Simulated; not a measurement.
# Magnons of AlFe₃

AlFe₃ in the cubic space group Fm3̄m; a = 5.774 Å. Magnons computed with LDA, from exchange couplings between the atomic moments.

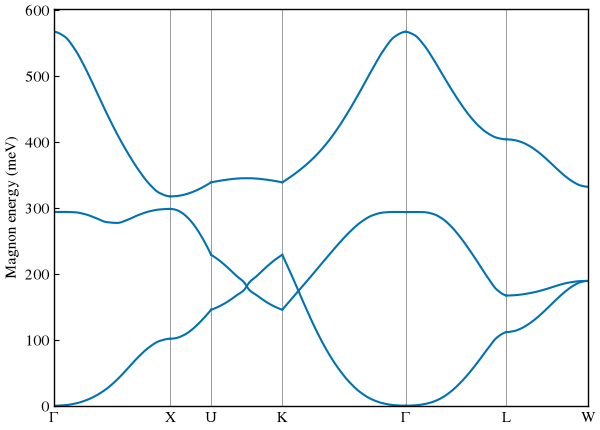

The order computed is ferromagnetic. It is the lowest of the few orders that were tried for this material, which needn't be the order found in nature. Three branches, one for each magnetic atom of the cell, reach up to 566.9 meV, at Γ. From Γ towards X the energy starts as the square of the wavevector, as it should in a ferromagnet. Spin–orbit coupling, which would open a small gap at Γ, and the damping by electron–hole excitations are left out. In a metal that damping can wash out the upper part of the spectrum.

Whether AlFe₃ takes this structure at room conditions isn't tested here.

Cost of the run (SCF, exchange couplings and bands, from a saved state, LDA, spin-polarised, AlFe3, 4 atoms, k-mesh 14×14×14, cutoff 420 eV): 30 min of wall time on 2 threads of Arm Neoverse V2, shared host. The earlier runs whose files it reads are not counted.
